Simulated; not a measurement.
**AlN (F-43m):V_N, thermodynamic levels from a 54-atom cell**

Wanted: the transition levels of a vacancy in AlN (F-43m), from a cell of 54 host atoms with 1 N taken out.

Program: an electronic-structure code. Level of theory: place-levels on r2SCAN runs: charge-transition levels and formation energies with image-charge correction and potential alignment at the atomic sites; PAW set soft_1. Results are calculated unless marked as measured.

## Step 1: Set-up

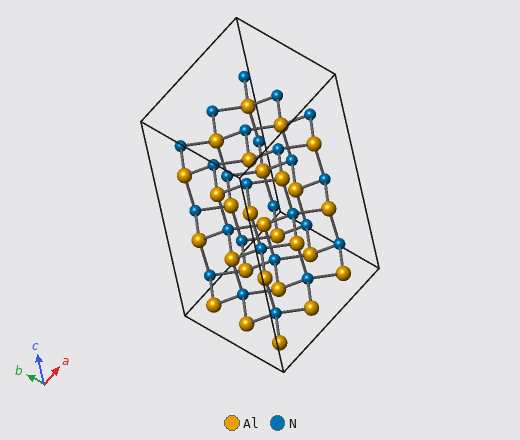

The starting structure, seen slightly off an axis (aluminium orange, nitrogen blue).

The cell holds 53 atoms: 27 Al and 26 N. Its edges and angles: a = 9.269 Å, b = 9.269 Å, c = 9.269 Å, α = 60.0°, β = 60.0°, γ = 60.0°. It derives from AlN (space group F-43m). Nearest the centre at fractional (0.417, 0.417, 0.417): Al28 at 1.89 Å, Al32 at 1.89 Å, Al44 at 1.89 Å, Al27 at 1.89 Å, N24 at 3.09 Å, N29 at 3.09 Å, N31 at 3.09 Å, N12 at 3.09 Å.

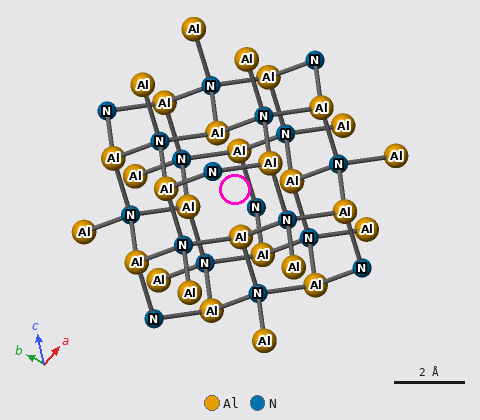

The atoms within 5 Å of the centre. A ring marks the centre wherever it is empty.

Coordinates:

```xyz
53
Lattice="0.0000 6.5542 6.5542 6.5542 0.0000 6.5542 6.5542 6.5542 0.0000" Properties=species:S:1:pos:R:3 pbc="T T T"
Al    0.0000    0.0000    0.0000
N     1.0924    1.0924    1.0924
Al    2.1847    2.1847    0.0000
N     3.2771    3.2771    1.0924
Al    4.3695    4.3695    0.0000
N     5.4618    5.4618    1.0924
Al    2.1847    0.0000    2.1847
N     3.2771    1.0924    3.2771
Al    4.3695    2.1847    2.1847
N     5.4618    3.2771    3.2771
Al    6.5542    4.3695    2.1847
N     7.6466    5.4618    3.2771
Al    4.3695    0.0000    4.3695
N     5.4618    1.0924    5.4618
Al    6.5542    2.1847    4.3695
N     7.6466    3.2771    5.4618
Al    8.7389    4.3695    4.3695
N     9.8313    5.4618    5.4618
Al    0.0000    2.1847    2.1847
N     1.0924    3.2771    3.2771
Al    2.1847    4.3695    2.1847
N     3.2771    5.4618    3.2771
Al    4.3695    6.5542    2.1847
N     5.4618    7.6466    3.2771
Al    2.1847    2.1847    4.3695
N     3.2771    3.2771    5.4618
Al    4.3695    4.3695    4.3695
Al    6.5542    6.5542    4.3695
N     7.6466    7.6466    5.4618
Al    4.3695    2.1847    6.5542
N     5.4618    3.2771    7.6466
Al    6.5542    4.3695    6.5542
N     7.6466    5.4618    7.6466
Al    8.7389    6.5542    6.5542
N     9.8313    7.6466    7.6466
Al    0.0000    4.3695    4.3695
N     1.0924    5.4618    5.4618
Al    2.1847    6.5542    4.3695
N     3.2771    7.6466    5.4618
Al    4.3695    8.7389    4.3695
N     5.4618    9.8313    5.4618
Al    2.1847    4.3695    6.5542
N     3.2771    5.4618    7.6466
Al    4.3695    6.5542    6.5542
N     5.4618    7.6466    7.6466
Al    6.5542    8.7389    6.5542
N     7.6466    9.8313    7.6466
Al    4.3695    4.3695    8.7389
N     5.4618    5.4618    9.8313
Al    6.5542    6.5542    8.7389
N     7.6466    7.6466    9.8313
Al    8.7389    8.7389    8.7389
N     9.8313    9.8313    9.8313
```

Screening for the image-charge correction: ε∞ = 4.64, ε0 = 8.51, computed on the host (DFPT, PBEsol, on the r2SCAN cell), and a cell off the functional's own equilibrium shifts the ionic part.

The cell's shortest repeat is 9.3 Å.

## Step 2: What was run first

Levels follow from differences of total energies between charge states, each relaxed by itself.

Each atom starts 0.05 Å or so off its site in a random direction: a symmetric start keeps its symmetry, and would miss off-centre moves and Jahn–Teller distortions. Forces are taken at one point at (¼, ¼, ¼). The cell holds 1 electron more than the neutral one, with a uniform background that keeps it neutral on the whole.

The sampling was tested on the host first: at the k-points planned (1x1x1 shifted 0.25 0.25 0.25) its energy lies 0.045 eV an atom from the dense-mesh value, so the final energies take a denser sampling.

One of the inputs; charge, spin and start change from state to state.

Input file qm1.relax/input.yaml:

```yaml
crystal:
  lattice:
    - [0.0, 2.18472995, 2.18472995]
    - [2.18472995, 0.0, 2.18472995]
    - [2.18472995, 2.18472995, 0.0]
  atoms:
    - { symbol: Al, position: [0.0, 0.0, 0.0] }
    - { symbol: "N", position: [0.25, 0.25, 0.25] }
  supercell: [3, 3, 3]
  defects: [{ vacancy: 27 }]
total_charge: -1
basis:
  ecutwfc: 500
  xc_grid: 2
hamiltonian:
  xc: r2scan
  pseudopotentials: { kind: paw, paw: { folder: soft_1 } }
kpoints:
  mp_grid: { grid: [1, 1, 1], shift: [0.25, 0.25, 0.25] }
scf:
  occupations: { method: fixed }
  max_iter: 80
output:
  forces: true
  charged_corrections: { epsilon: 4.64, static_epsilon: 8.51 }
relax:
  f_tol: 0.02
  max_steps: 80
  random_displacement: { amplitude: 0.05, seed: 1735 }
checkpoint:
  write: "../qm1.relax.run"
  compress: false
  write_wavefunctions: true
  write_every: 100000
```

Started as:

```
$ dft run input.yaml --threads 4 --pin off --max-ram 7536MiB --backend cpu --events-out ev --progress --plain --runs-dir out
```

Defect states can disperse in a cell of this size, so the energy is taken again at a 2×2×2 shifted mesh, on the relaxed structure.

The run of this state that the levels use, under r2SCAN:

Input file qm1.point/input.yaml:

```yaml
crystal:
  checkpoint: "../qm1.relax.run"
  host: checkpoint
total_charge: -1
basis:
  ecutwfc: 500
  xc_grid: 2
hamiltonian:
  xc: r2scan
  pseudopotentials: { kind: paw, paw: { folder: soft_1 } }
kpoints:
  mp_grid: { grid: [2, 2, 2], shift: [0.5, 0.5, 0.5] }
scf:
  occupations: { method: fermi_dirac, width: 0.01 }
  max_iter: 80
output:
  forces: true
  eigenvalues: true
  charged_corrections:
    epsilon: 4.64
    static_epsilon: 8.51
    defect_position: [0.416667, 0.416667, 0.416667]
  eigenstates: { localisation: true }
  populations: true
  band_densities: [{ bands: [v1, v1] }, { bands: [c1, c1] }]
  write_density: true
  write_potential: true
  volumetric_format: npy
checkpoint:
  read: "../qm1.relax.run"
  write: "../qm1.point.run"
  compress: false
  write_wavefunctions: false
  write_every: 100000
```

Relaxations under r2SCAN at one point at (¼, ¼, ¼); times on 4 threads of Intel Xeon Platinum 8259CL at 2.50GHz (Skylake/Cascade Lake), shared host:

| charge | moment (μB) | occupations | outcome | steps | largest displacement against the far atoms (Å) | time |
| --- | --- | --- | --- | --- | --- | --- |
| −1 | 0 | fixed | converged | 9 | 0.19 | 1.9 min |
| 0 | 1 | fixed | converged | 7 | 0.10 | 3.1 min |
| +1 | 0 | fixed | converged | 6 | 0.07 | 66 s |
| +2 | 1 | fixed | converged | 10 | 0.22 | 3.6 min |
| +3 | 0 | fixed | converged | 8 | 0.38 | 92 s |

Single points under r2SCAN at a 2×2×2 shifted mesh; times on 4 threads of Intel Xeon Platinum 8259CL at 2.50GHz (Skylake/Cascade Lake), shared host:

| charge | moment (μB) | occupations | outcome | time |
| --- | --- | --- | --- | --- |
| −1 | 0 | fermi-dirac | converged | 47 s |
| 0 | 1 | fermi-dirac | converged | 2.1 min |
| +1 | 0 | fermi-dirac | converged | 50 s |
| +2 | 1 | fermi-dirac | converged | 2.1 min |
| +3 | 0 | fermi-dirac | converged | 47 s |

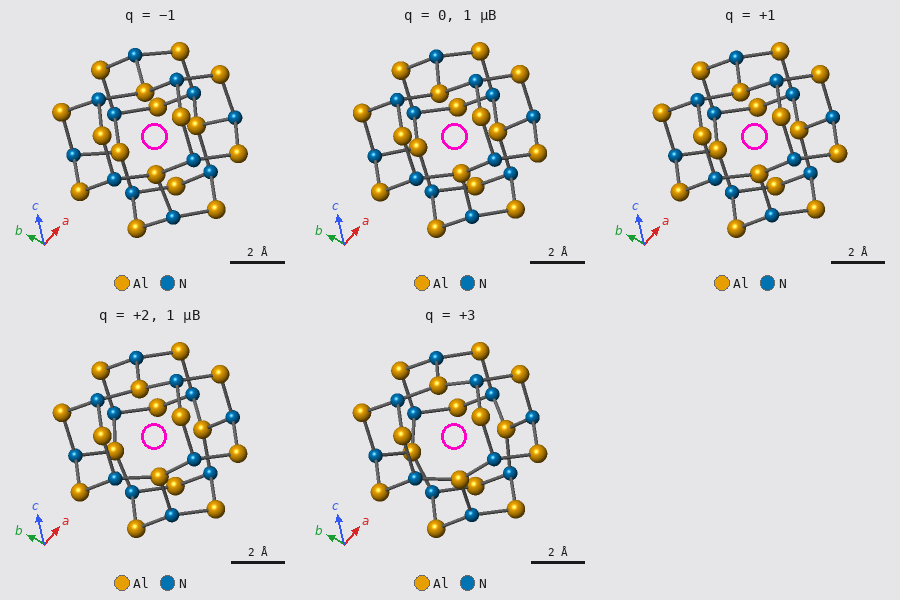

The structures near the centre after relaxation with r2SCAN, by charge. A ring marks the centre wherever it is empty.

Distances (Å) from the ideal centre to the nearest atoms after relaxation with r2SCAN:

| charge | moment (μB) | 1. | 2. | 3. | 4. | 5. | 6. |
| --- | --- | --- | --- | --- | --- | --- | --- |
| −1 | 0 | Al 1.80 | Al 1.83 | Al 1.84 | Al 1.88 | N 3.02 | N 3.03 |
| 0 | 1 | Al 1.86 | Al 1.89 | Al 1.89 | Al 1.91 | N 3.05 | N 3.05 |
| +1 | 0 | Al 1.96 | Al 1.96 | Al 1.96 | Al 1.96 | N 3.08 | N 3.08 |
| +2 | 1 | Al 2.10 | Al 2.11 | Al 2.11 | Al 2.11 | N 3.08 | N 3.08 |
| +3 | 0 | Al 2.26 | Al 2.27 | Al 2.27 | Al 2.28 | N 3.08 | N 3.08 |

## Step 3: Levels against the band edges, r2SCAN

A charged cell interacts with its images and the background, and its potential has another zero than the host's. place-levels removes the first by a point-charge model, screened by the static dielectric constant since the ions have relaxed around the charge, and the second by comparing potentials at atoms far from the defect.

The host is a run of the defect-free crystal in the same cutoffs, grids and k-points, so that basis and sampling errors cancel in part in the differences. The host is run in a cell of 2 atoms on a matching mesh. Its band edges are searched through the zone by a band path, so the gap is smaller than, or equal to, that on the mesh. Chemical potentials are energies per atom of N (N2 molecule), run with the same functional and cutoff.

Input file levels.point.yaml:

```yaml
host:
  run: host.point.run
states: [qm1.point.run, q0_M1.point.run, qp1.point.run, qp2_M1.point.run, qp3.point.run]
geometry_from:
  qm1.point.run: qm1.relax.run
  q0_M1.point.run: q0_M1.relax.run
  qp1.point.run: qp1.relax.run
  qp2_M1.point.run: qp2_M1.relax.run
  qp3.point.run: qp3.relax.run
  host.point.run: host.relax.run
chemical_potentials:
  "N":
    energy: -384.814403
    dataset: "<sha256 of the dataset>"
epsilon: 4.64
static_epsilon: 8.51
vertical:
  - { from: qm1.point.run, to: qm1.point_neutral.run }
  - { from: qp1.point.run, to: qp1.point_neutral.run }
  - { from: qp2_M1.point.run, to: qp2_M1.point_neutral.run }
  - { from: qp3.point.run, to: qp3.point_neutral.run }
```

Started as:

```
$ dft place-levels levels.point.yaml -- --threads 4 --pin off --max-ram 7536MiB
```

Numbers of over 12 decimals in the logs are rounded to 6 here.

The program printed:

```text
[... repeated set-up lines and file paths are left out, and long positions are rounded to six places ...]
(+3/+2) 0.213 eV beneath the valence edge, in the valence band
(+2/+1) 0.388 eV above the valence edge, 3.531 eV under the conduction edge
(+1/0) 3.593 eV above the valence edge, 0.325 eV under the conduction edge
(0/-1) 4.339 eV above the valence edge, in the conduction band
formation energy of charge +3: +2.558 eV with the Fermi level at the valence edge
formation energy of charge +2: +2.346 eV with the Fermi level at the valence edge
formation energy of charge +1: +2.733 eV with the Fermi level at the valence edge
formation energy of charge 0: +6.326 eV with the Fermi level at the valence edge
formation energy of charge -1: +10.665 eV with the Fermi level at the valence edge
vertical -1 to 0: no energy, since no alignment is typed
  the change from vertical[0].from (qm1.point.run) to vertical[0].to (qm1.point_neutral.run): by its potential at epsilon 4.64 it stands at 0.424 0.411 0.423, with an rms radius of about 2.2 Å (1.3 1.3 1.3 Å across the planes of the cell's vectors); [...]
vertical +1 to 0: no energy, since no alignment is typed
  the change from vertical[1].from (qp1.point.run) to vertical[1].to (qp1.point_neutral.run): by its potential at epsilon 4.64 it stands at 0.414 0.412 0.412, with an rms radius of about 3.0 Å (1.8 1.7 1.7 Å across the planes of the cell's vectors); [...]
vertical +2 to 0: no energy, since no alignment is typed
  the change from vertical[2].from (qp2_M1.point.run) to vertical[2].to (qp2_M1.point_neutral.run): by its potential at epsilon 4.64 it stands at 0.399 0.398 0.399, with an rms radius of about 2.6 Å (1.5 1.5 1.5 Å across the planes of the cell's vectors); [...]
vertical +3 to 0: no energy, since no alignment is typed
  the change from vertical[3].from (qp3.point.run) to vertical[3].to (qp3.point_neutral.run): by its potential at epsilon 4.64 it stands at 0.396 0.395 0.395, with an rms radius of about 2.0 Å (1.2 1.2 1.2 Å across the planes of the cell's vectors); [...]
  edges by r2scan, gap 3.918 eV; the host is sampled to repeats of 18.54 Å
  the defect's cells are sampled to repeats of 18.54 Å, like sampling
  charge +3: -24700.5637 eV with its correction of +1.866 eV, at epsilon 8.51, aligned at sites: -0.2657 eV, mean over 19 atomic sites at or beyond 4.63 Å from the host's site at [0.4168, 0.4168, 0.4168] by the defect at [0.4167, 0.4167, 0.4167], with [...]
  charge +2: -24694.0756 eV with its correction of +0.765 eV, at epsilon 8.51, aligned at sites: -0.2094 eV, mean over 19 atomic sites at or beyond 4.63 Å from the host's site at [0.4168, 0.4168, 0.4168] by the defect at [0.4167, 0.4167, 0.4167], with [...]
  charge +1: -24686.9873 eV with its correction of +0.126 eV, at epsilon 8.51, aligned at sites: -0.1701 eV, mean over 19 atomic sites at or beyond 4.63 Å from the host's site at [0.4168, 0.4168, 0.4168] by the defect at [0.4167, 0.4167, 0.4167], with [...]
  charge 0: +0.000 eV for its dipole among its images, +0.000 omitted
  charge -1: -24665.6544 eV with its correction of +0.382 eV, at epsilon 8.51, aligned at sites: -0.0859 eV, mean over 19 atomic sites at or beyond 4.63 Å from the host's site at [0.4168, 0.4168, 0.4168] by the defect at [0.4167, 0.4167, 0.4167], with [...]
  of states[4] (qp3.point.run): it parts from the run that its charge is read beside by 3 carriers, of which the mean alone is read, by its potential at epsilon 4.64, taken for that of held ions (one typed too small widens it): that is narrow, but one of them [...]
  of states[3] (qp2_M1.point.run): it parts from the run at its places by a charge that spreads by about 1.5 Å along one vector (1.3 Å or more is wide), by its potential at epsilon 4.64, taken for that of held ions (one typed too small widens it), where the [...]
  of states[2] (qp1.point.run): it parts from the run at its places by a charge that spreads by about 1.8 Å along one vector (1.3 Å or more is wide), by its potential at epsilon 4.64, taken for that of held ions (one typed too small widens it), where the cell [...]
  of states[1] (q0_M1.point.run): stability_check_not_made
  of states[0] (qm1.point.run): it parts from the run at its places by a charge that spreads by about 1.3 Å along one vector (1.3 Å or more is wide), by its potential at epsilon 4.64, taken for that of held ions (one typed too small widens it), where the cell [...]
  of vertical[0].from (qm1.point.run): it parts from the run at its places by a charge that spreads by about 1.3 Å along one vector (1.3 Å or more is wide), by its potential at epsilon 4.64, taken for that of held ions (one typed too small widens it), where [...]
  of vertical[0].to (qm1.point_neutral.run): stability_check_not_made
  of vertical[1].from (qp1.point.run): it parts from the run at its places by a charge that spreads by about 1.8 Å along one vector (1.3 Å or more is wide), by its potential at epsilon 4.64, taken for that of held ions (one typed too small widens it), where [...]
  of vertical[1].to (qp1.point_neutral.run): its moments are held at its close (magnetization.spin_locking), by a field of 0.021 eV a Bohr magneton, and its energy and levels are of the state that this holds: a run that lets them go can end lower; [...]
  of vertical[2].from (qp2_M1.point.run): stability_check_not_made; [...]
  of vertical[2].to (qp2_M1.point_neutral.run): its moments are held at its close (magnetization.spin_locking), by a field of 0.180 eV a Bohr magneton, and its energy and levels are of the state that this holds: a run that lets them go can end lower; [...]
  of vertical[3].from (qp3.point.run): its displacements don't fall off away from the defect: farther atoms stand 0.012 Å off the host's places. [...]
  of vertical[3].to (qp3.point_neutral.run): its displacements don't fall off away from the defect: farther atoms stand 0.012 Å off the host's places. [...]
```

Wall time 0.91 s (4 threads of Intel Xeon Platinum 8259CL at 2.50GHz (Skylake/Cascade Lake), shared host).

Under r2SCAN the gap is 3.92 eV, (+3/+2) -0.21 (outside the gap), (+2/+1) 0.39, (+1/0) 3.59, (0/−1) 4.34 (outside the gap) eV.

Levels between the charges placed, in eV above the valence top:

|  | gap (eV) | (+3/+2) | (+2/+1) | (+1/0) | (0/−1) |
| --- | --- | --- | --- | --- | --- |
| r2SCAN | 3.92 | -0.21 | 0.39 | 3.59 | 4.34 |

Corrections by state:

| charge | moment (μB) | image terms and alignment (eV) | band filling (eV) | ε used | over the lowest of its charge, as the program ranks them, band filling apart (eV) |
| --- | --- | --- | --- | --- | --- |
| +3 | 0.0 | 1.866 | - | 8.51 | 0.000 |
| +2 | 1.0 | 0.765 | - | 8.51 | 0.000 |
| +1 | 0.0 | 0.126 | - | 8.51 | 0.000 |
| 0 | 1.0 | 0.000 | - | - | 0.000 |
| −1 | 0.0 | 0.382 | - | 8.51 | 0.000 |

The charged structures listed were also run neutral, and place-levels reads from each pair, by the potential or the spins, how wide the charge is by which they differ; that can be the carrier of either run.

| charge | rms radius (Å) | spread where it is widest against the cell (Å) | wide from (Å) | reading |
| --- | --- | --- | --- | --- |
| +3 | 2.0 | 1.18 | 1.31 | narrow |
| +2 | 2.6 | 1.48 | 1.31 | wide |
| +1 | 3.0 | 1.78 | 1.31 | wide |
| −1 | 2.2 | 1.32 | 1.31 | wide |

The neutral runs of these pairs need not share the spin of the lowest neutral state, and very wide values only mean spread over the cell.

From the program's caveats on the states, each cut to its opening words:

- charge +3: it parts from the run that its charge is read beside by 3 carriers, of which the mean alone is read, by its potential at epsilon 4.64, taken for that of held [...]
- charge +3: its alignment with the host at atomic sites is doubtful: the mean over the far sites moves by -0.4330 eV from their farther parts to their nearer, more than [...]
- charge +3: its displacements don't fall off away from the defect: farther atoms stand 0.012 Å off the host's places
- charge +2 (1 μB): it parts from the run at its places by a charge that spreads by about 1.5 Å along one vector (1.3 Å or more is wide), by its potential at epsilon 4.64, taken [...]
- charge +2 (1 μB): its alignment with the host at atomic sites is doubtful: the mean over the far sites moves by -0.2786 eV from their farther parts to their nearer, more than [...]
- charge +2 (1 μB), 0 (1 μB): flagged: stability check not made
- charge +1: it parts from the run at its places by a charge that spreads by about 1.8 Å along one vector (1.3 Å or more is wide), by its potential at epsilon 4.64, taken [...]
- charge +1: its alignment with the host at atomic sites is doubtful: the mean over the far sites moves by -0.1513 eV from their farther parts to their nearer, more than [...]
- charge −1: it parts from the run at its places by a charge that spreads by about 1.3 Å along one vector (1.3 Å or more is wide), by its potential at epsilon 4.64, taken [...]
- charge −1: the host's ions (past the first shell or, of a walk that freed a part, those that it held) aren't shown at rest: they stand up to 0.079 Å off their sites, 0.74 [...]

The host's formation energy from the elements is -1.603 eV per atom; it sets how far the chemical potentials can move.

Limit set by the element alone; other compounds of these elements are not counted. Chemical potentials from the elements' reference states: Al 0.00 eV, N -3.21 eV. Formation energy by charge state (Al-rich; gap 3.92 eV):

| charge | at valence top (eV) | at conduction bottom (eV) | correction included (eV) |
| --- | --- | --- | --- |
| +3 | -0.65 | 11.11 | 1.87 |
| +2 | -0.86 | 6.98 | 0.76 |
| +1 | -0.47 | 3.45 | 0.13 |
| 0 | 3.12 | 3.12 | 0.00 |
| −1 | 7.46 | 3.54 | 0.38 |

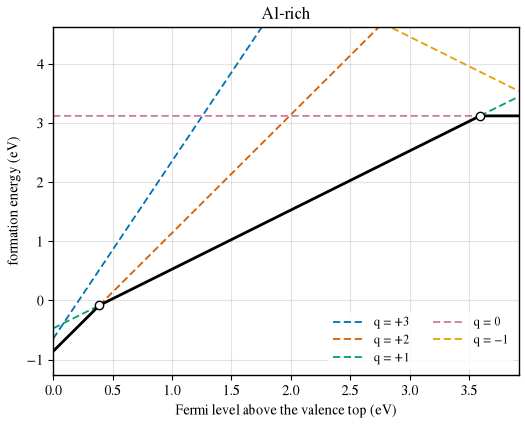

Formation energy against Fermi level; the thick line follows the lowest charge state and circles mark the transition levels.

Limit set by the element alone; other compounds of these elements are not counted. Chemical potentials from the elements' reference states: N 0.00 eV, Al -3.21 eV. Formation energy by charge state (N-rich; gap 3.92 eV):

| charge | at valence top (eV) | at conduction bottom (eV) | correction included (eV) |
| --- | --- | --- | --- |
| +3 | 2.56 | 14.31 | 1.87 |
| +2 | 2.35 | 10.18 | 0.76 |
| +1 | 2.73 | 6.65 | 0.13 |
| 0 | 6.33 | 6.33 | 0.00 |
| −1 | 10.66 | 6.75 | 0.38 |

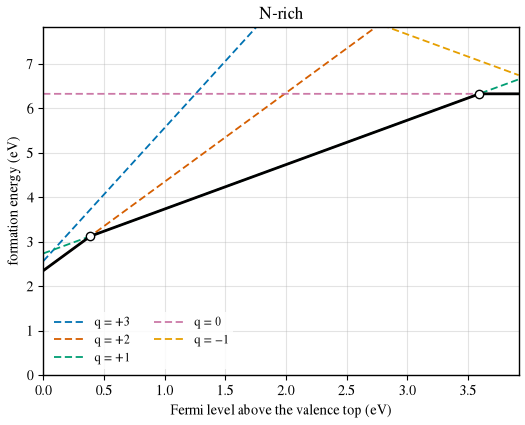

Formation energy against Fermi level; the thick line follows the lowest charge state and circles mark the transition levels.

The charge transition levels (eV, zero at the valence-band top of the host):

|  | conduction bottom | valence top |
| --- | --- | --- |
| V_N | 3.92 | 0.00 |

|  | level | energy (eV) |
| --- | --- | --- |
| V_N | (+3/+2) | -0.21 |
| V_N | (+2/+1) | 0.39 |
| V_N | (+1/0) | 3.59 |
| V_N | (0/−1) | 4.34 |

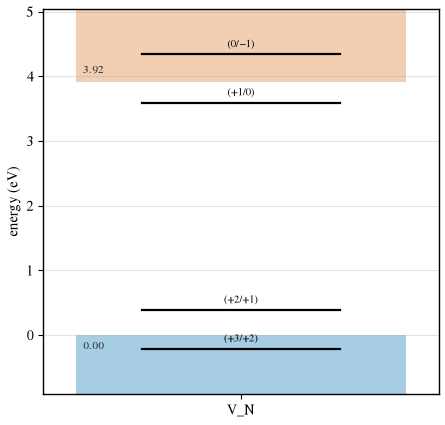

Charge transition levels. Shaded: valence and conduction bands.

[end of part 1 of 2]

[Logs are printed without paths, hosts, clocks, repeated set-up lines and the standing remarks that a program may print on its own settings, such as how far it seeks lower states.]

[Hosts, paths, dates, database ids (printed as entryN), source tags and the programs' standing remarks are cut or masked in the printed files.]

[Where a table of states has a column of steps, it counts the stored structures, which are thinned; the runs took as many ionic steps or more.]

[A defect's name tells the site on which it was built; relaxed atoms can leave that site.]

[For some hosts the program warned that the k-mesh of the response run may be too coarse for force constants and the static dielectric constant; such warnings are not shown here.]
